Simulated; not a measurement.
**AlF3H3P: trial inputs and their diagnosis**

3 inputs were typed for AlF3H3P. Each is run as it stands; the log then has to tell whether the result can be used.

Method: the settings change from run to run; program: unnamed code, Gaussian basis.

### Step 1. The geometry

The geometry comes from an earlier relaxation with PBE0-D4 in a triple-zeta def2 set; it is a stationary point, not always the lowest conformer.

8 atoms, charge 0, spin multiplicity 1.

Atoms are counted from 1 here; the program's logs count them from 0.

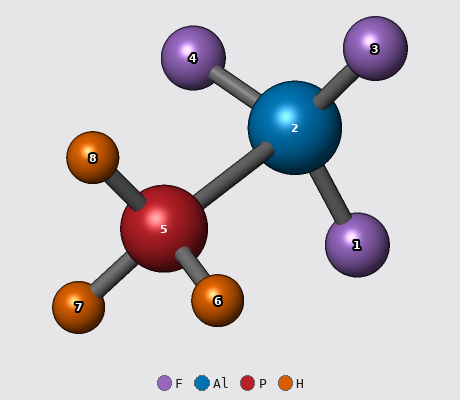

The structure; fluorine purple, aluminium blue, phosphorus red, hydrogen orange; atoms are numbered from 1 in the order of the file.

### Step 2. Attempt 1

File in.yaml:

```yaml
crystal:
  periodic: [false, false, false]
  atoms:
    - {symbol: F, position_ang: [-0.747413, -4.114245, 1.362573]}
    - {symbol: Al, position_ang: [1.396388, -2.257789, 0.059614]}
    - {symbol: F, position_ang: [3.776536, -1.325702, 1.850242]}
    - {symbol: F, position_ang: [1.939968, -2.605413, -2.993940]}
    - {symbol: P, position_ang: [-1.062392, 1.756136, -0.070120]}
    - {symbol: H, position_ang: [-1.931243, 2.753303, 2.235777]}
    - {symbol: H, position_ang: [-3.325043, 1.779431, -1.465204]}
    - {symbol: H, position_ang: [0.127430, 3.906187, -1.084012]}
basis:
  gaussian: {orbitals: aug-cc-pVTZ, final_grid: {core_spheres: 20, valence_spheres: 16, degree: 47}, nuclear_model: gaussian}
hamiltonian: {xc: {name: r2SCAN50}, dispersion: d4}
accuracy: high
output: {forces: true}
```

Run with:

```bash
$ dft run in.yaml --threads 4 --pin off --events-out ev --progress --plain --max-ram 10444MiB
```

Standard output (excerpt; [...] marks lines left out):

```text
Functional definition: r2SCAN50
  name "r2SCAN50"
  cite "Bursch, Neugebauer, Ehlert & Grimme, J. Chem. Phys. 156, 134105 (2022) doi:10.1063/5.0086040"
  cite "Furness, Kaplan, Ning, Perdew & Sun, J. Phys. Chem. Lett. 11, 8208 (2020) doi:10.1021/acs.jpclett.0c02405"
  cite "Furness, Kaplan, Ning, Perdew & Sun, J. Phys. Chem. Lett. 11, 9248 (2020) doi:10.1021/acs.jpclett.0c03077"
  parent r2scan
[...]
4770 factors; integrals over basis functions are off by at most 4.1e-8 eV
[...]
mean field -24057.39048436 eV, -884.0927936153 hartree, gradient 4.2e-8 eV, S^2 0.000000; 6 other end points of the search recorded, 0 dependent functions left out
[...]
reference -24057.39048660 eV, -884.0927936974 hartree; 29, 29 occupied and 278, 278 virtual orbitals, 4770 factors
Total energy: -24057.43016961 eV, -884.0942520214 hartree
Atom 0 at    -0.747413    -4.114245     1.362573 Å, force     1.311731     1.221504    -0.819836 eV/Å
Atom 1 at     1.396388    -2.257789     0.059614 Å, force     0.501319    -0.817848     0.025893 eV/Å
Atom 2 at     3.776536    -1.325702     1.850242 Å, force    -1.528550    -0.529234    -1.125923 eV/Å
Atom 3 at     1.939968    -2.605413    -2.993940 Å, force    -0.375535     0.274169     1.915086 eV/Å
Atom 4 at    -1.062392     1.756136    -0.070120 Å, force    -1.782172     2.910132    -0.094692 eV/Å
Atom 5 at    -1.931243     2.753303     2.235777 Å, force     0.848895    -0.959119    -2.337416 eV/Å
Atom 6 at    -3.325043     1.779431    -1.465204 Å, force     2.260756     0.027360     1.411501 eV/Å
Atom 7 at     0.127430     3.906187    -1.084012 Å, force    -1.236443    -2.126964     1.025387 eV/Å
Dipole moment:    -1.010187     1.648679    -0.052898 e Å
```

Run time: 36 s. Hardware: 4 threads of Arm Neoverse V2, shared host; peak memory 2.2 GiB.

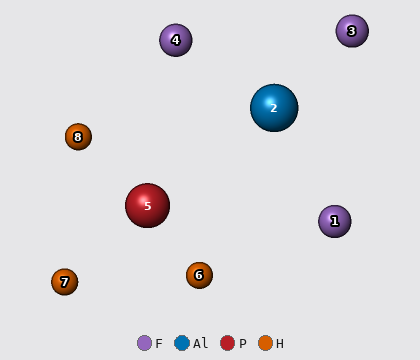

The geometry of this input.

Diagnosis: It ended without an error, which proves nothing about the input. The coordinates are in bohr but typed as ångström. The shortest distance is 2.66 Å (P5–H8), against 1.41 Å in the relaxed molecule. Its energy is no property of the relaxed molecule. To mend it, take the coordinates from the file in ångström.

### Step 3. Attempt 2

File in.yaml:

```yaml
crystal:
  periodic: [false, false, false]
  atoms:
    - {symbol: F, position_ang: [-0.395514, -2.177164, 0.721043]}
    - {symbol: Al, position_ang: [0.738936, -1.194770, 0.031547]}
    - {symbol: F, position_ang: [1.998456, -0.701531, 0.979106]}
    - {symbol: F, position_ang: [1.026586, -1.378725, -1.584324]}
    - {symbol: P, position_ang: [-0.562193, 0.929307, -0.037106]}
    - {symbol: H, position_ang: [-1.021969, 1.456985, 1.183122]}
    - {symbol: H, position_ang: [-1.759536, 0.941634, -0.775352]}
    - {symbol: H, position_ang: [0.067433, 2.067065, -0.573634]}
basis:
  gaussian: {orbitals: aug-cc-pVDZ, final_grid: {core_spheres: 1, valence_spheres: 1, degree: 5}}
hamiltonian: {xc: {name: PBE}}
output: {forces: true}
```

Same command.

Standard output (excerpt; [...] marks lines left out):

```text
Functional definition: PBE
  name "PBE"
  cite "Perdew, Burke & Ernzerhof, Phys. Rev. Lett. 77, 3865 (1996) doi:10.1103/PhysRevLett.77.3865"
  parent pbe
[...]
1398 factors; their error is unknown
[...]
mean field -24050.56908174 eV, -883.8421116929 hartree, gradient 4.7e-5 eV, S^2 0.000000; 0 other end points of the search recorded, 0 dependent functions left out
[...]
reference -24050.56924688 eV, -883.8421177614 hartree; 29, 29 occupied and 121, 121 virtual orbitals, 1398 factors
Total energy: -24050.56924688 eV, -883.8421177614 hartree
Atom 0 at    -0.395514    -2.177164     0.721043 Å, force     5.205863     8.398222    -4.195562 eV/Å
Atom 1 at     0.738936    -1.194770     0.031547 Å, force    -3.411326    -8.341001     3.515213 eV/Å
Atom 2 at     1.998456    -0.701531     0.979106 Å, force     0.341234    -0.244537    -0.325812 eV/Å
Atom 3 at     1.026586    -1.378725    -1.584324 Å, force     0.506033    -0.129942     0.098076 eV/Å
Atom 4 at    -0.562193     0.929307    -0.037106 Å, force     1.619753    -1.445478    -0.311339 eV/Å
Atom 5 at    -1.021969     1.456985     1.183122 Å, force    -0.290407     2.159408     4.031351 eV/Å
Atom 6 at    -1.759536     0.941634    -0.775352 Å, force    -3.018498     0.217074    -3.333181 eV/Å
Atom 7 at     0.067433     2.067065    -0.573634 Å, force    -0.952652    -0.613746     0.521255 eV/Å
Dipole moment:    -0.510842     0.909992    -0.047246 e Å
```

Wall time 1 s (4 threads of Arm Neoverse V2, shared host); peak memory 0.41 GiB.

**Diagnosis.** It ended without an error, which proves nothing about the input. The integration grid is far too coarse. Its energy carries the error of the grid. To mend it, drop final_grid and take the default grid.

### Step 4. Attempt 3

File in.yaml:

```yaml
crystal:
  periodic: [false, false, false]
  atoms:
    - {symbol: F, position_ang: [-0.870130, -4.789760, 1.586294]}
    - {symbol: Al, position_ang: [1.625660, -2.628494, 0.069403]}
    - {symbol: F, position_ang: [4.396603, -1.543369, 2.154032]}
    - {symbol: F, position_ang: [2.258490, -3.033194, -3.485513]}
    - {symbol: P, position_ang: [-1.236825, 2.044474, -0.081633]}
    - {symbol: H, position_ang: [-2.248333, 3.205366, 2.602868]}
    - {symbol: H, position_ang: [-3.870980, 2.071595, -1.705775]}
    - {symbol: H, position_ang: [0.148353, 4.547542, -1.261995]}
basis:
  gaussian: {orbitals: x2c-TZVPPall}
hamiltonian: {xc: {name: RPBE}, dispersion: d3bjatm}
```

Same command.

Standard output (excerpt; [...] marks lines left out):

```text
Functional definition: RPBE
  name "RPBE"
  cite "Hammer, Hansen & Nørskov, Phys. Rev. B 59, 7413 (1999) doi:10.1103/PhysRevB.59.7413"
  cite "Perdew, Burke & Ernzerhof, Phys. Rev. Lett. 77, 3865 (1996) doi:10.1103/PhysRevLett.77.3865"
[...]
1206 factors; their error is unknown
[...]
mean field -24108.30235744 eV, -885.9637704417 hartree, gradient 2.5e-6 eV, S^2 0.000000; 10 other end points of the search recorded, 0 dependent functions left out
reference -24108.30241634 eV, -885.9637726061 hartree; 29, 29 occupied and 190, 190 virtual orbitals, 1206 factors
Total energy: -24108.47460829 eV, -885.9701005436 hartree
Relativity: scalar
```

Run time: 30 s. Hardware: 4 threads of Arm Neoverse V2, shared host; peak memory 0.41 GiB.

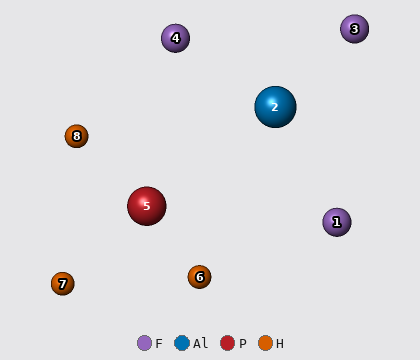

The geometry of this input.

**Diagnosis.** It ended without an error, which proves nothing about the input. The geometry is stretched to more than twice its size. The shortest distance is 3.09 Å (P5–H8), against 1.41 Å in the relaxed molecule. Its energy is no property of the relaxed molecule. To mend it, use the relaxed coordinates.

### Step 5. Summary

```
attempt                 level      ended                                                  cause  time
      1  r2SCAN50/aug-cc-pVTZ  converged      the coordinates are in bohr but typed as ångström  36 s
      2       PBE/aug-cc-pVDZ  converged                 the integration grid is far too coarse   1 s
      3     RPBE/x2c-TZVPPall  converged  the geometry is stretched to more than twice its size  30 s
```

3 converged. The dangerous case is the input that converges on a wrong geometry, charge, spin, basis or grid: often only a look at the input shows it.
